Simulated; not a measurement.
# CH2N (quartet): one geometry, many settings

What do other methods and options give for CH2N (quartet) at this geometry, and how long do they take?

Computed with an electronic-structure code, Gaussian basis. Level: the settings change from run to run.

22 further runs of the same task are left out: 10 that didn't finish, 12 set aside as unsound or not needed.

### Step 1. What is computed

The geometry is a PBE0/def2-TZVP stationary point (not a proven minimum).

4 atoms, charge 0, spin multiplicity 4.

Atoms are counted from 1 here; the program's logs count them from 0.

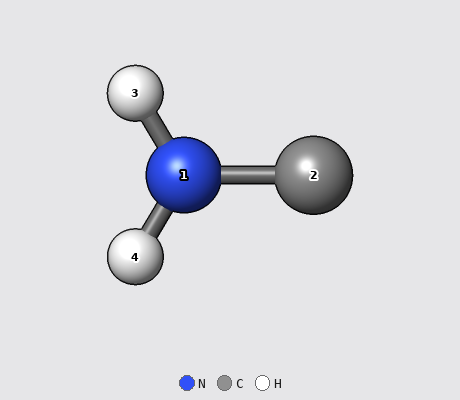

The geometry (nitrogen blue, carbon grey, hydrogen white); atoms are numbered from 1 in the order of the file.

### Step 2. NEVPT2(7,6)/cc-pVDZ

Contents of in.yaml:

```yaml
crystal:
  periodic: [false, false, false]
  atoms:
    - {symbol: N, position_ang: [0.000000, 0.000000, 0.548062]}
    - {symbol: C, position_ang: [0.000000, 0.000000, -0.817088]}
    - {symbol: H, position_ang: [0.000000, 0.863263, 1.060214]}
    - {symbol: H, position_ang: [0.000000, -0.863263, 1.060214]}
basis:
  gaussian: {orbitals: cc-pVDZ}
magnetization: {spin_polarized: false, initial_magnetization: 3}
correlation: {method: sc_nevpt2, electrons: all, active_space: {window: {electrons: 7, orbitals: 6}, states: [{multiplicity: 4, weights: [1, 1]}]}}
scf: {lower_state_search: full}
```

On the command line:

```
$ dft run in.yaml --threads 1 --pin off --events-out ev --progress --plain --max-ram 2393MiB
```

Standard output:

```text
Functional definition: HF
  name "HF"
  cite "Fock, Z. Phys. 61, 126 (1930) doi:10.1007/BF01340294"
  parent pbe
  exchange = exact_x
  correlation = 0
709 factors; integrals over basis functions are off by at most 2.1e-7 eV
mean field evaluation 1: about -2536.4624 eV, gradient 1.7e1 eV
mean field evaluation 2: about -2536.4633 eV, gradient 1.7e1 eV
mean field evaluation 4: about -2538.5367 eV, gradient 3.2e0 eV
mean field evaluation 8: about -2538.5823 eV, gradient 3.3e-4 eV
mean field evaluation 16: about -2536.0828 eV, gradient 3.0e-6 eV
mean field evaluation 32: about -2472.6540 eV, gradient 6.5e1 eV
mean field evaluation 64: about -2532.9092 eV, gradient 5.1e-4 eV
mean field evaluation 96: about -2532.9092 eV, gradient 1.2e-6 eV
mean field evaluation 128: about -2532.9092 eV, gradient 1.1e-7 eV
mean field -2538.58233683 eV, -93.2911801655 hartree, gradient 1.5e-6 eV, S^2 3.750000; 9 other end points of the search recorded, 0 dependent functions left out
reference -2538.58233683 eV, -93.2911801655 hartree; 9, 6 occupied and 29, 32 virtual orbitals, 709 factors
state -2538.82462190 eV, -93.3000839776 hartree
state -2536.30297487 eV, -93.2074151587 hartree
state -2538.82462190 eV, -93.3000839776 hartree; corrected -2544.74096460 eV, -93.5175055617 hartree
state -2536.30297487 eV, -93.2074151587 hartree; corrected -2542.16762676 eV, -93.4229371403 hartree
Total energy: -2543.45429568 eV, -93.4702213510 hartree
```

Wall time 1.1 s (1 thread of Arm Neoverse V2, shared host).

From the report: 28 determinants; active occupations (of the averaged states) 1.98, 1.50, 1.49, 1.00, 1.00, 0.03.

### Step 3. MP2 on UHF/cc-pVDZ

Contents of in.yaml:

```yaml
crystal:
  periodic: [false, false, false]
  atoms:
    - {symbol: N, position_ang: [0.000000, 0.000000, 0.548062]}
    - {symbol: C, position_ang: [0.000000, 0.000000, -0.817088]}
    - {symbol: H, position_ang: [0.000000, 0.863263, 1.060214]}
    - {symbol: H, position_ang: [0.000000, -0.863263, 1.060214]}
basis:
  gaussian: {orbitals: cc-pVDZ, point_charges: [{charge: -0.50, position_ang: [3.497, 0.642, -0.771]}]}
magnetization: {spin_polarized: true, initial_magnetization: 3}
correlation: {method: mp2, electrons: outside_noble_gas}
scf: {lower_state_search: light}
output: {forces: true}
```

The command is unchanged.

Standard output, cut to the lines that bear on the results:

```text
Functional definition: HF
  name "HF"
  cite "Fock, Z. Phys. 61, 126 (1930) doi:10.1007/BF01340294"
  parent pbe
[...]
355 factors; integrals over basis functions are off by at most 1.3e-3 eV
[...]
mean field -2538.58665865 eV, -93.2913389896 hartree, gradient 2.1e-6 eV, S^2 3.757707; 1 other end points of the search recorded, 0 dependent functions left out
2 core orbitals not correlated: weight in the atoms' cores, before any rotation towards them, 1.000 or more for the frozen orbitals, at most 0.000 for the correlated occupied ones
reference -2538.58665865 eV, -93.2913389896 hartree; 7, 4 occupied and 29, 32 virtual orbitals, 355 factors
second order -6.10184949 eV of doubles, -0.00000000 eV of singles
[...]
Total energy: -2544.68850814 eV, -93.5155778223 hartree
Atom 0 at     0.000000     0.000000     0.548062 Å, force    -0.268948    -0.028900     0.730550 eV/Å
Atom 1 at     0.000000     0.000000    -0.817088 Å, force    -0.007780    -0.011865    -0.964515 eV/Å
Atom 2 at     0.000000     0.863263     1.060214 Å, force     0.129180     0.208892     0.105284 eV/Å
Atom 3 at     0.000000    -0.863263     1.060214 Å, force     0.084749    -0.190624     0.118001 eV/Å
Dipole moment:     0.043767     0.009316     0.297908 e Å
```

Run time: 0.27 s. Hardware: 1 thread of Arm Neoverse V2, shared host.

From the report: ⟨S²⟩ of the determinant 3.758 (pure quartet: 3.75).

### Step 4. NEVPT2(3,4)/cc-pVDZ

Contents of in.yaml:

```yaml
crystal:
  periodic: [false, false, false]
  atoms:
    - {symbol: N, position_ang: [0.000000, 0.000000, 0.548062]}
    - {symbol: C, position_ang: [0.000000, 0.000000, -0.817088]}
    - {symbol: H, position_ang: [0.000000, 0.863263, 1.060214]}
    - {symbol: H, position_ang: [0.000000, -0.863263, 1.060214]}
basis:
  gaussian: {orbitals: cc-pVDZ}
magnetization: {spin_polarized: false, initial_magnetization: 3}
correlation: {method: sc_nevpt2, electrons: outside_noble_gas, active_space: {window: {electrons: 3, orbitals: 4}}}
scf: {lower_state_search: light}
```

Launched as before.

Standard output, cut to the lines that bear on the results:

```text
Functional definition: HF
  name "HF"
  cite "Fock, Z. Phys. 61, 126 (1930) doi:10.1007/BF01340294"
  parent pbe
[...]
355 factors; integrals over basis functions are off by at most 1.3e-3 eV
[...]
mean field -2538.58229649 eV, -93.2911786830 hartree, gradient 1.5e-6 eV, S^2 3.750000; 3 other end points of the search recorded, 0 dependent functions left out
reference -2538.58229649 eV, -93.2911786830 hartree; 9, 6 occupied and 29, 32 virtual orbitals, 355 factors
state -2538.58229649 eV, -93.2911786830 hartree
state -2538.58229649 eV, -93.2911786830 hartree; corrected -2544.69157846 eV, -93.5156906546 hartree
WARN: 1 active orbitals are nearly empty or full. The corrections depend on them more than the energy does, and are more stable in an active space without them
Total energy: -2544.69157846 eV, -93.5156906546 hartree
```

It took 0.54 s on 1 thread of Arm Neoverse V2, shared host.

From the report: 2 determinants; active occupations 1.00, 1.00, 1.00, 0.00. The report marks this result as in doubt.

### Step 5. CCSD on UHF/6-31G*

Contents of in.yaml:

```yaml
crystal:
  periodic: [false, false, false]
  atoms:
    - {symbol: N, position_ang: [0.000000, 0.000000, 0.548062]}
    - {symbol: C, position_ang: [0.000000, 0.000000, -0.817088]}
    - {symbol: H, position_ang: [0.000000, 0.863263, 1.060214]}
    - {symbol: H, position_ang: [0.000000, -0.863263, 1.060214]}
basis:
  gaussian: {orbitals: "6-31G*"}
magnetization: {spin_polarized: true, initial_magnetization: 3}
correlation: {method: ccsd, electrons: outside_noble_gas, diis_vectors: 1}
```

Same command.

Standard output, cut to the lines that bear on the results:

```text
Functional definition: HF
  name "HF"
  cite "Fock, Z. Phys. 61, 126 (1930) doi:10.1007/BF01340294"
  parent pbe
[...]
346 factors; integrals over basis functions are off by at most 1.9e-3 eV
[...]
mean field -2538.34845311 eV, -93.2825850973 hartree, gradient 4.9e-6 eV, S^2 3.757020; 3 other end points of the search recorded, 0 dependent functions left out
determinant -2538.34845311 eV, -93.2825850973 hartree, with singles and doubles -2544.76153303 eV, -93.5182614376 hartree
determinant -2535.86286542 eV, -93.1912414348 hartree, with singles and doubles -2542.20704941 eV, -93.4243858959 hartree
2 core orbitals not correlated: weight in the atoms' cores, before any rotation towards them, 1.000 or more for the frozen orbitals, at most 0.000 for the correlated occupied ones
reference -2538.34845311 eV, -93.2825850973 hartree; 7, 4 occupied and 25, 28 virtual orbitals, 346 factors
second order -5.84737120 eV of doubles, -0.00000000 eV of singles
cycle   1  -6.41302689 eV  change    5.3e-5 eV  update   3.0e-4
[...]
cycle   7  -6.41297587 eV  change   -4.4e-6 eV  update   2.2e-6
Total energy: -2544.76142898 eV, -93.5182576137 hartree
```

Wall time 0.63 s (1 thread of Arm Neoverse V2, shared host).

From the report: ⟨S²⟩ of the determinant 3.757 (pure quartet: 3.75); correlation -6.4130 eV; T1 0.016; largest double amplitude 0.03.

### Step 6. BCCD(T)/cc-pVDZ

in.yaml, as its differences from that of step 5:

```diff
@@ -8,4 +8,6 @@
 basis:
-  gaussian: {orbitals: "6-31G*"}
-magnetization: {spin_polarized: true, initial_magnetization: 3}
-correlation: {method: ccsd, electrons: outside_noble_gas, diis_vectors: 1}
+  gaussian: {orbitals: cc-pVDZ}
+magnetization: {spin_polarized: false, initial_magnetization: 3}
+hamiltonian: {xc: {name: PBE}}
+correlation: {method: bccd_t, electrons: all}
+scf: {lower_state_search: light}
```

Same command.

Standard output, cut to the lines that bear on the results:

```text
Functional definition: PBE
  name "PBE"
  cite "Perdew, Burke & Ernzerhof, Phys. Rev. Lett. 77, 3865 (1996) doi:10.1103/PhysRevLett.77.3865"
  parent pbe
[...]
355 factors; integrals over basis functions are off by at most 1.3e-3 eV
[...]
mean field -2549.02934602 eV, -93.6751006721 hartree, gradient 9.0e-7 eV, S^2 3.750000; 0 other end points of the search recorded, 0 dependent functions left out
[...]
reference -2538.16524048 eV, -93.2758521575 hartree; 9, 6 occupied and 29, 32 virtual orbitals, 355 factors
second order -6.60204391 eV of doubles, -0.35896992 eV of singles
cycle   1  -7.15725819 eV  change   -2.0e-1 eV  update   4.7e-2
[...]
cycle   9  -7.32448496 eV  change    6.3e-6 eV  update   9.9e-6
perturbative correction -0.16342441 eV, -0.0060057362 hartree
Total energy: -2545.65314985 eV, -93.5510277512 hartree
```

It took 1.4 s on 1 thread of Arm Neoverse V2, shared host.

From the report: correlation -7.4879 eV; largest double amplitude 0.03.

### Step 7. CASSCF(3,10)/cc-pVDZ

in.yaml, as its differences from that of step 6:

```diff
@@ -10,4 +10,3 @@
 magnetization: {spin_polarized: false, initial_magnetization: 3}
-hamiltonian: {xc: {name: PBE}}
-correlation: {method: bccd_t, electrons: all}
-scf: {lower_state_search: light}
+correlation: {active_space: {window: {electrons: 3, orbitals: 10}}}
+output: {forces: true}
```

Launched as before.

Standard output, cut to the lines that bear on the results:

```text
Functional definition: HF
  name "HF"
  cite "Fock, Z. Phys. 61, 126 (1930) doi:10.1007/BF01340294"
  parent pbe
[...]
355 factors; integrals over basis functions are off by at most 1.3e-3 eV
[...]
mean field -2538.58229649 eV, -93.2911786830 hartree, gradient 1.5e-6 eV, S^2 3.750000; 3 other end points of the search recorded, 0 dependent functions left out
reference -2538.58229649 eV, -93.2911786830 hartree; 9, 6 occupied and 29, 32 virtual orbitals, 355 factors
state -2538.94376693 eV, -93.3044624767 hartree
[...]
Total energy: -2538.94376693 eV, -93.3044624767 hartree
Atom 0 at     0.000000     0.000000     0.548062 Å, force    -0.000000    -0.000000     1.319208 eV/Å
Atom 1 at     0.000000     0.000000    -0.817088 Å, force    -0.000000     0.000000    -0.881446 eV/Å
Atom 2 at     0.000000     0.863263     1.060214 Å, force     0.000000    -0.380230    -0.218881 eV/Å
Atom 3 at     0.000000    -0.863263     1.060214 Å, force     0.000000     0.380230    -0.218881 eV/Å
Dipole moment:    -0.000000     0.000000     0.254188 e Å
```

Wall time 2 s (1 thread of Arm Neoverse V2, shared host).

From the report: 120 determinants; active occupations 1.00, 0.99, 0.99, 0.00, 0.00, 0.00, 0.00, 0.00, 0.00, 0.00.

### Step 8. CASSCF(15,9)/cc-pVDZ

in.yaml, as its differences from that of step 7:

```diff
@@ -10,3 +10,2 @@
 magnetization: {spin_polarized: false, initial_magnetization: 3}
-correlation: {active_space: {window: {electrons: 3, orbitals: 10}}}
-output: {forces: true}
+correlation: {active_space: {window: {electrons: 15, orbitals: 9}}}
```

Launched as before.

Standard output:

```text
Functional definition: HF
  name "HF"
  cite "Fock, Z. Phys. 61, 126 (1930) doi:10.1007/BF01340294"
  parent pbe
  exchange = exact_x
  correlation = 0
355 factors; integrals over basis functions are off by at most 1.3e-3 eV
mean field evaluation 1: about -2536.4624 eV, gradient 1.7e1 eV
mean field evaluation 2: about -2536.4632 eV, gradient 1.7e1 eV
mean field evaluation 4: about -2538.5367 eV, gradient 3.2e0 eV
mean field evaluation 8: about -2538.5823 eV, gradient 3.3e-4 eV
mean field evaluation 16: about -2536.0827 eV, gradient 3.0e-6 eV
mean field -2538.58229649 eV, -93.2911786830 hartree, gradient 1.5e-6 eV, S^2 3.750000; 3 other end points of the search recorded, 0 dependent functions left out
reference -2538.58229649 eV, -93.2911786830 hartree; 9, 6 occupied and 29, 32 virtual orbitals, 355 factors
state -2538.60770100 eV, -93.2921122815 hartree
Total energy: -2538.60770100 eV, -93.2921122815 hartree
```

Wall time 0.39 s (1 thread of Arm Neoverse V2, shared host).

From the report: 84 determinants; active occupations 2.00, 2.00, 2.00, 2.00, 2.00, 2.00, 1.00, 1.00, 1.00.

### Step 9. CCSDT on ROHF/def2-SVP

in.yaml, as its differences from that of step 8:

```diff
@@ -8,4 +8,5 @@
 basis:
-  gaussian: {orbitals: cc-pVDZ}
+  gaussian: {orbitals: def2-SVP}
 magnetization: {spin_polarized: false, initial_magnetization: 3}
-correlation: {active_space: {window: {electrons: 15, orbitals: 9}}}
+correlation: {method: ccsdt, electrons: outside_noble_gas}
+scf: {lower_state_search: off}
```

Launched as before.

Standard output, cut to the lines that bear on the results:

```text
Functional definition: HF
  name "HF"
  cite "Fock, Z. Phys. 61, 126 (1930) doi:10.1007/BF01340294"
  parent pbe
[...]
718 factors; integrals over basis functions are off by at most 2.2e-7 eV
[...]
mean field -2536.51694588 eV, -93.2152784482 hartree, gradient 1.7e-6 eV, S^2 3.750000; 0 other end points of the search recorded, 0 dependent functions left out
2 core orbitals not correlated: weight in the atoms' cores, before any rotation towards them, 1.000 or more for the frozen orbitals, at most 0.000 for the correlated occupied ones
reference -2536.51694588 eV, -93.2152784482 hartree; 7, 4 occupied and 29, 32 virtual orbitals, 718 factors
second order -6.10477763 eV of doubles, -0.06620786 eV of singles
cycle   1  -6.53990505 eV  change   -3.7e-1 eV  update   5.9e-2
[...]
cycle  16  -6.91770411 eV  change    5.6e-7 eV  update   4.8e-7
Total energy: -2543.43464999 eV, -93.4694993853 hartree
Checks for a lower state left out: stability, starts, cluster_reference, orbital_swaps, neighbouring_geometries, increment
```

It took 5.5 s on 1 thread of Arm Neoverse V2, shared host.

From the report: correlation -6.9177 eV; T1 0.020; largest double amplitude 0.03.

### Step 10. CCSDT on UHF/cc-pVDZ

in.yaml, as its differences from that of step 9:

```diff
@@ -8,5 +8,4 @@
 basis:
-  gaussian: {orbitals: def2-SVP}
-magnetization: {spin_polarized: false, initial_magnetization: 3}
+  gaussian: {orbitals: cc-pVDZ}
+magnetization: {spin_polarized: true, initial_magnetization: 3}
 correlation: {method: ccsdt, electrons: outside_noble_gas}
-scf: {lower_state_search: off}
```

Same command.

Standard output, cut to the lines that bear on the results:

```text
Functional definition: HF
  name "HF"
  cite "Fock, Z. Phys. 61, 126 (1930) doi:10.1007/BF01340294"
  parent pbe
[...]
709 factors; integrals over basis functions are off by at most 2.1e-7 eV
[...]
mean field -2538.68292542 eV, -93.2948767280 hartree, gradient 1.5e-6 eV, S^2 3.757816; 3 other end points of the search recorded, 0 dependent functions left out
determinant -2538.68292542 eV, -93.2948767280 hartree, with singles and doubles -2545.39371048 eV, -93.5414935305 hartree
determinant -2536.37955629 eV, -93.2102294740 hartree, with singles and doubles -2543.02921164 eV, -93.4545998008 hartree
2 core orbitals not correlated: weight in the atoms' cores, before any rotation towards them, 1.000 or more for the frozen orbitals, at most 0.000 for the correlated occupied ones
reference -2538.68292542 eV, -93.2948767280 hartree; 7, 4 occupied and 29, 32 virtual orbitals, 709 factors
second order -6.10764635 eV of doubles, -0.00000000 eV of singles
cycle   1  -6.49058187 eV  change   -3.8e-1 eV  update   5.9e-2
[...]
cycle  16  -6.87783691 eV  change    8.0e-8 eV  update   5.0e-7
Total energy: -2545.56076233 eV, -93.5476325724 hartree
```

Wall time 6 s (1 thread of Arm Neoverse V2, shared host).

From the report: ⟨S²⟩ of the determinant 3.758 (pure quartet: 3.75); correlation -6.8778 eV; T1 0.016; largest double amplitude 0.03.

### Step 11. The runs in one table

Where basis and cores are those of an earlier UCCSDT(Q)/cc-pVDZ run (-2545.5736 eV), and the state is the same kind, the miss against it is given. † marks a result that the program doubts.

```csv
level,correlated,functions,energy (eV),from UCCSDT(Q) (meV),time
"NEVPT2(7,6)/cc-pVDZ (mean of several states)",all,38,-2543.4543,,1.1 s
MP2 on UHF/cc-pVDZ (beside a point charge),outside noble gas,38,-2544.6885,,0.27 s
"NEVPT2(3,4)/cc-pVDZ †",outside noble gas,38,-2544.6916,882.0,0.54 s
CCSD on UHF/6-31G*,outside noble gas,34,-2544.7614,,0.63 s
BCCD(T)/cc-pVDZ (on PBE orbitals),all,38,-2545.6531,,1.4 s
"CASSCF(3,10)/cc-pVDZ",,38,-2538.9438,6629.8,2 s
"CASSCF(15,9)/cc-pVDZ",,38,-2538.6077,6965.9,0.39 s
CCSDT on ROHF/def2-SVP,outside noble gas,38,-2543.4346,,5.5 s
CCSDT on UHF/cc-pVDZ,outside noble gas,38,-2545.5608,12.8,6 s
```

### Step 12. Summary of results

```
quantity                                               value
    runs                                                   9
quickest  MP2 on UHF/cc-pVDZ (beside a point charge), 0.27 s
 slowest                           CCSDT on UHF/cc-pVDZ, 6 s
```

What this shows: Total energies in different bases, with other cores or another treatment of relativity can't be set against each other. CCSDT on UHF/cc-pVDZ took 22 times as long as MP2 on UHF/cc-pVDZ (beside a point charge); the jobs differ in more than the method. Among the correlated runs with a miss given, it spans +13 to +882 meV. Hartree-Fock, CASSCF and CASCI lack dynamic correlation by design.
